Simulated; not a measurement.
# V_Cl in SrCl₂: formation energy and charge states

A Cl vacancy (V_Cl) in SrCl₂ (Fm3̄m), in a supercell of 135 atoms, by LDA. Formation energies are given under Cl-rich conditions. Each straight piece belongs to one charge state, whose charge is the slope; dots mark the transition levels.

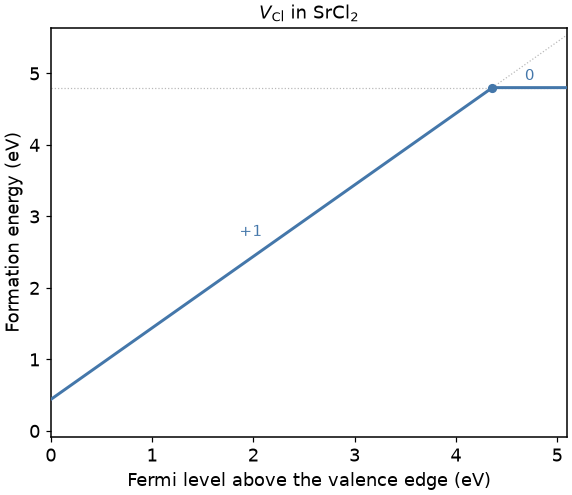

From the valence edge to the conduction edge the lowest charge state goes +1 → 0. The transition level is ε(+1/0) = 4.36 eV, counted from the valence edge.

Charge states from +1 to 0 were run. Charged states carry corrections for the periodic images and the potential's zero, of up to 0.10 eV. LDA gives a gap of 5.10 eV, probably less than the measured one, and it can misplace deep levels by an eV or more. Each limit is set by that element alone; where another compound of these elements is stable, the true range is narrower.

Unless a measurement is named, the values are calculated.

Measured cost of this study's runs, whether or not they are used above, all on 4 threads of Arm Neoverse V2, shared host:

| run | level | formula | atoms | charge | k-mesh | cutoff | runs | wall time |
| --- | --- | --- | --- | --- | --- | --- | --- | --- |
| SCF | LDA | SrCl2 | 3 | 0 | 7×7×7 | 420 eV | 1 | 0.65 s |
| SCF | LDA | SrCl2 | 135 | 0 | 1×1×1 | 420 eV | 2 | 55 s to 2.1 min each |
| relaxation of atoms | LDA | SrCl2 | 135 | 0 | 1×1×1 | 420 eV | 2 | 80 s to 3.8 min each |
| relaxation of atoms | LDA | Sr45Cl89 | 134 | +1 | 1×1×1 | 420 eV | 1 | 5 min |
| relaxation of atoms | LDA, spin-polarised | Sr45Cl89 | 134 | 0 | 1×1×1 | 420 eV | 1 | 8.4 min |
| relaxation of atoms | LDA | SrCl2 | 3 in the unit cell | 0 | 1×1×1 | 420 eV | 1 | 2.8 min |
| SCF | LDA | Sr45Cl89 | 134 | +1 | 1×1×1 | 420 eV | 1 | 2 min |
| SCF | LDA, spin-polarised | Sr45Cl89 | 134 | 0 | 1×1×1 | 420 eV | 1 | 4.2 min |
| SCF and fields at the nuclei | LDA, spin-polarised | Sr45Cl89 | 134 | 0 | 1×1×1 | 420 eV | 1 | 4.5 min |
| SCF and bands | LDA | SrCl2 | 3 | 0 | 7×7×7 | 420 eV | 1 | 1.1 s |
| place-levels (post-processing) | LDA | Sr45Cl89 | 134 | 0 | – | – | 1 | 0.31 s |

Each time is that of one step. Some steps read the files of earlier runs, which need not all be listed here.
